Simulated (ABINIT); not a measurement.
# Bands of PbS along high-symmetry lines

PbS, orthorhombic, space group Cmcm (No. 63), with a = 4.160 Å, b = 11.983 Å and c = 4.279 Å. The plot shows bands computed with LDA in ABINIT (a plane-wave cutoff of 871 eV). Dots are the computed points. Zero is the top of the valence band.

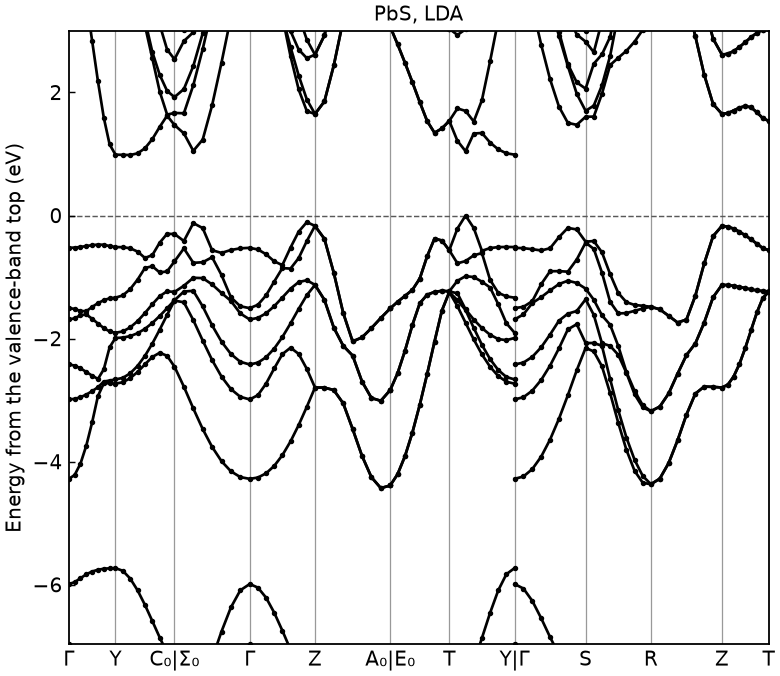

Along this path the valence-band top lies between T and Y (about 25 % of the way from T) and the conduction-band bottom between Y and C₀ (about 25 % of the way from Y). The gap between them is 0.98 eV and indirect; the smallest vertical gap is 1.05 eV, between T and Y (about 25 % of the way from T). The top valence bands (6 of them) reach down to −4.4 eV. LDA as a rule gives too small a gap, so the measured one is probably larger. Spin–orbit coupling is left out; with Pb in the crystal it would split and shift some of these bands, gaps included.

| point | highest filled (eV) | lowest empty (eV) | difference (eV) |
| --- | --- | --- | --- |
| Γ | −0.52 | 4.52 | 5.04 |
| Y | −0.51 | 0.99 | 1.50 |
| C₀ | −0.30 | 1.47 | 1.77 |
| Σ₀ | −0.30 | 1.47 | 1.77 |
| Z | −0.17 | 1.65 | 1.82 |
| A₀ | −1.51 | 3.07 | 4.58 |
| E₀ | −1.51 | 3.07 | 4.58 |
| T | −0.56 | 1.54 | 2.10 |
| S | −0.42 | 1.61 | 2.03 |

Some of these levels lie outside the frame of the plot.

Wall times in the study that this comes from, which may hold more runs than are used here (ABINIT, LDA, PbS, 4 atoms, cutoff 32 Ha), all on 4 MPI ranks of Arm Neoverse V1, shared host:

| run | k-mesh | wall time |
| --- | --- | --- |
| SCF | 6×6×6 | 2.2 min |
| bands | – | 95 s |

Each time is that of one step. Some steps read the files of earlier runs, which need not all be listed here.
